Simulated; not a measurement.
# Magnetic order in a calculation of NiPt

NiPt (space group R3̄m, No. 166). Collinear spins, r²SCAN. Red arrows stand for moments up, blue ones for moments down; the arrows' direction in space is only a way to draw them. Other atoms are drawn small. Thin lines mark a cell that repeats in the calculation.

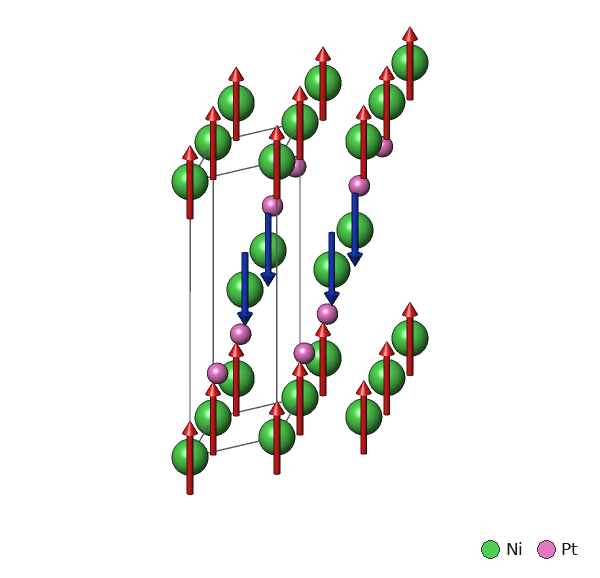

The Ni atoms carry 0.90 μB each, as the program attributes them to the atoms. Counted once each, as many moments point up as down, so the order is antiferromagnetic; the picture shows some atoms more than once. Seen from any one Ni atom, all six Ni at 2.71 Å are parallel; all six Ni at 4.51 Å are antiparallel; all six Ni at 4.69 Å are parallel. Whether this order is the lowest in energy takes runs of other orders to tell.

Measured cost: 2.5 min on 2 threads of Arm Neoverse V1, shared host (SCF, r2SCAN, spin-polarised, NiPt, 4 atoms, k-mesh 10×20×20, cutoff 500 eV).
